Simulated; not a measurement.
# CH₆AlClSi: trial inputs and their diagnosis

Aim: try 3 inputs for CH₆AlClSi as typed, read how each ends, and find what has to change.

Program: an electronic-structure code, Gaussian basis. Level of theory: the settings change from run to run. These are calculated values, not measurements.

## 1. The geometry

The geometry comes from an earlier relaxation with PBE0-D4 in a triple-zeta def2 set; it is a stationary point, not always the lowest conformer.

10 atoms, charge 0, spin multiplicity 1.

Atoms are counted from 1 here; the program's logs count them from 0.

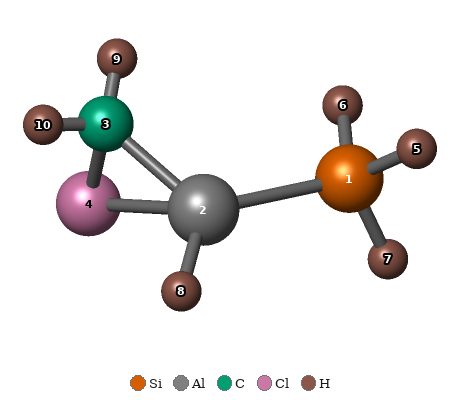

The geometry (silicon orange, aluminium grey, carbon teal, chlorine pink, hydrogen brown); atoms are numbered from 1 in the order of the file.

As a file:

```
Si   -1.30930    1.37666    0.09502
Al    0.49861   -0.01719   -0.78415
C     1.38454   -1.24405    0.47004
Cl    0.03534   -2.33828   -0.17214
H    -0.89116    2.80578    0.20511
H    -1.72239    0.93549    1.45890
H    -2.52194    1.34719   -0.77231
H     1.05747    0.01630   -2.26650
H     1.23483   -1.18738    1.54501
H     2.31709   -1.74572    0.22402
```

## 2. Attempt 1

File in.yaml:

```yaml
crystal:
  periodic: [false, false, false]
  atoms:
    - {symbol: Si, position_ang: [-1.263231, 1.402978, 0.068182]}
    - {symbol: Al, position_ang: [0.456226, -0.024061, -0.782519]}
    - {symbol: C, position_ang: [1.381089, -1.216241, 0.451005]}
    - {symbol: Cl, position_ang: [0.058282, -2.362831, -0.162589]}
    - {symbol: H, position_ang: [-0.914963, 2.793260, 0.196930]}
    - {symbol: H, position_ang: [-1.797643, 0.953728, 1.461482]}
    - {symbol: H, position_ang: [-2.542419, 1.368878, -0.702957]}
    - {symbol: H, position_ang: [1.019228, 0.006969, -2.238032]}
    - {symbol: H, position_ang: [1.273555, -1.200162, 1.522161]}
    - {symbol: H, position_ang: [2.318599, -1.742293, 0.200324]}
basis:
  gaussian: {orbitals: def2-mTZVPP}
magnetization: {spin_polarized: true, initial_magnetization: 1}
hamiltonian: {xc: {name: PBE}, pseudopotentials: {relativity: none}}
accuracy: high
output: {forces: true}
```

Launch:

```
$ dft run in.yaml --threads 2 --pin off --events-out ev --progress --plain --max-ram 4352MiB
```

What it wrote:

```text
Error: a molecule whose nuclei and cores have a total charge of 56 cannot have a net charge of 0 together with 1 unpaired electrons
```

Run time: 0.05 s. Hardware: 2 threads of Intel Xeon Platinum 8175M at 2.50GHz, shared host.

What is wrong: The program refused the input. The number of unpaired electrons doesn't fit the electron count. Its coordinates are also moved off the relaxed structure. Cure: make charge and initial_magnetization agree: an even electron count takes an even number of unpaired electrons.

## 3. Attempt 2

File in.yaml:

```yaml
crystal:
  periodic: [false, false, false]
  atoms:
    - {symbol: Si, position_ang: [-2.620465, 3.067037, 0.207816]}
    - {symbol: Al, position_ang: [1.273394, 0.287040, -1.868039]}
    - {symbol: C, position_ang: [2.797248, -3.081968, 1.028803]}
    - {symbol: Cl, position_ang: [0.094092, -5.315625, -0.575406]}
    - {symbol: H, position_ang: [-2.079525, 6.292884, 0.855520]}
    - {symbol: H, position_ang: [-3.943742, 2.047484, 2.942369]}
    - {symbol: H, position_ang: [-5.671648, 2.703603, -1.997204]}
    - {symbol: H, position_ang: [2.401602, 0.085323, -5.177468]}
    - {symbol: H, position_ang: [2.847445, -2.081408, 3.480974]}
    - {symbol: H, position_ang: [5.119924, -3.551284, 0.440777]}
basis:
  gaussian: {orbitals: def2-TZVP, nuclear_model: gaussian, point_charges: [{charge: 2.00, position_ang: [4.952, -0.507, 0.195]}]}
hamiltonian: {xc: {name: HF}}
correlation: {method: ccsd_t}
```

Launched as before.

What it wrote:

```text
Functional definition: HF
  name "HF"
  cite "Fock, Z. Phys. 61, 126 (1930) doi:10.1007/BF01340294"
  parent pbe
  exchange = exact_x
  correlation = 0
1135 factors; integrals over basis functions are off by at most 8.4e-4 eV
mean field evaluation 1: about -27948.3722 eV, gradient 6.8e1 eV
mean field evaluation 2: about -27948.5960 eV, gradient 6.8e1 eV
mean field evaluation 4: about -27721.8192 eV, gradient 8.8e1 eV
mean field evaluation 8: about -27971.8286 eV, gradient 8.5e1 eV
mean field evaluation 16: about -28033.6823 eV, gradient 1.3e1 eV
mean field evaluation 32: about -28034.9772 eV, gradient 5.3e-3 eV
mean field evaluation 64: about -28035.3593 eV, gradient 3.3e-3 eV
mean field evaluation 96: about -28035.3572 eV, gradient 3.5e-1 eV
mean field evaluation 128: about -28035.2535 eV, gradient 7.2e-1 eV
mean field evaluation 160: about -28034.9627 eV, gradient 1.1e-4 eV
mean field evaluation 192: about -28034.9414 eV, gradient 9.3e-1 eV
mean field evaluation 224: about -28016.8135 eV, gradient 3.8e1 eV
mean field evaluation 256: about -28024.6664 eV, gradient 2.2e1 eV
mean field evaluation 288: about -28035.3467 eV, gradient 1.3e-3 eV
mean field evaluation 320: about -28027.4787 eV, gradient 1.4e1 eV
mean field evaluation 352: about -28032.9062 eV, gradient 2.9e0 eV
mean field evaluation 384: about -28034.8425 eV, gradient 6.2e-1 eV
mean field evaluation 416: about -28029.5880 eV, gradient 1.1e1 eV
mean field evaluation 448: about -28032.0134 eV, gradient 5.3e0 eV
mean field evaluation 480: about -28030.9322 eV, gradient 7.9e0 eV
mean field evaluation 512: about -28019.4693 eV, gradient 3.6e1 eV
mean field evaluation 544: about -28033.2281 eV, gradient 1.3e0 eV
mean field evaluation 576: about -28026.9338 eV, gradient 5.8e0 eV
mean field evaluation 608: about -28027.4057 eV, gradient 9.8e0 eV
mean field evaluation 640: about -28026.5813 eV, gradient 5.2e0 eV
mean field evaluation 672: about -28027.2394 eV, gradient 9.5e0 eV
mean field evaluation 704: about -28022.7008 eV, gradient 9.5e0 eV
mean field evaluation 736: about -28024.0600 eV, gradient 5.6e0 eV
mean field evaluation 768: about -28034.6872 eV, gradient 6.3e-1 eV
mean field evaluation 800: about -28034.9627 eV, gradient 8.0e-5 eV
mean field -28035.35930131 eV, -1030.2804512742 hartree, gradient 7.8e-6 eV, S^2 0.000000; 16 other end points of the search recorded, 0 dependent functions left out; unrestricted orbitals would lower it
mean field evaluation 832: about -28053.3835 eV, gradient 1.7e-2 eV
mean field evaluation 864: about -28034.8370 eV, gradient 7.0e-1 eV
Error: SIGTERM received: run cancelled behind 879 evaluations of the mean field
```

Wall time 91 s (2 threads of Intel Xeon Platinum 8175M at 2.50GHz, shared host).

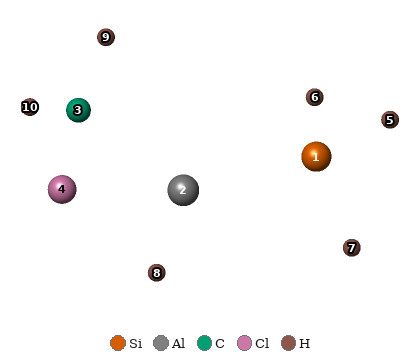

The geometry of this input.

Diagnosis: Time ran out. The geometry is stretched to more than twice its size. The shortest distance is 2.44 Å (C3–H10), against 1.09 Å in the relaxed molecule. Its coordinates are also moved off the relaxed structure. To mend it, use the relaxed coordinates, and remove the point charge.

## 4. Attempt 3

File in.yaml:

```yaml
crystal:
  periodic: [true, true, true]
  atoms:
    - {symbol: Si, position_ang: [-1.309297, 1.376663, 0.095020]}
    - {symbol: Al, position_ang: [0.498609, -0.017186, -0.784146]}
    - {symbol: C, position_ang: [1.384544, -1.244053, 0.470037]}
    - {symbol: Cl, position_ang: [0.035341, -2.338282, -0.172143]}
    - {symbol: H, position_ang: [-0.891157, 2.805777, 0.205113]}
    - {symbol: H, position_ang: [-1.722393, 0.935492, 1.458896]}
    - {symbol: H, position_ang: [-2.521939, 1.347194, -0.772309]}
    - {symbol: H, position_ang: [1.057472, 0.016297, -2.266498]}
    - {symbol: H, position_ang: [1.234827, -1.187385, 1.545007]}
    - {symbol: H, position_ang: [2.317093, -1.745718, 0.224024]}
basis:
  gaussian: {orbitals: "6-31G*", fitting: {mean_field: def2-universal-jkfit}}
hamiltonian: {xc: {name: revPBE}, dispersion: d3bjatm}
scf: {lower_state_search: off}
```

Launched as before.

What it wrote:

```text
Error: YAML parse error: error: line 2 column 3: crystal: missing field `lattice` (a structure is typed as `lattice` and `atoms`, a molecule's as `atoms` in Å alone, or read from a run's directory, `checkpoint`)
 --> <input>:2:3
  |
1 | crystal:
2 |   periodic: [true, true, true]
  |   ^ crystal: missing field `lattice` (a structure is typed as `lattice` and `atoms`, a molecule's as `atoms` in Å alone, or read from a run's directory, `checkpoint`)
3 |   atoms:
4 |     - {symbol: Si, position_ang: [-1.309297, 1.376663, 0.095020]}
  |
```

Run time: 0.05 s. Hardware: 2 threads of Intel Xeon Platinum 8175M at 2.50GHz, shared host.

**Diagnosis.** Refused before any calculation. The molecule is marked periodic without a cell. To mend it, set periodic to false, or give a lattice.

## 5. Summary

| attempt | level | ended | cause | time |
| --- | --- | --- | --- | --- |
| 1 | PBE/def2-mTZVPP | refused | the number of unpaired electrons doesn't fit the electron count | 0.05 s |
| 2 | CCSD(T)/def2-TZVP | timeout | the geometry is stretched to more than twice its size | 91 s |
| 3 | revPBE/6-31G* | refused | the molecule is marked periodic without a cell | 0.05 s |

**Reading.** 2 refused, 1 timeout. A refusal costs next to no computing time.
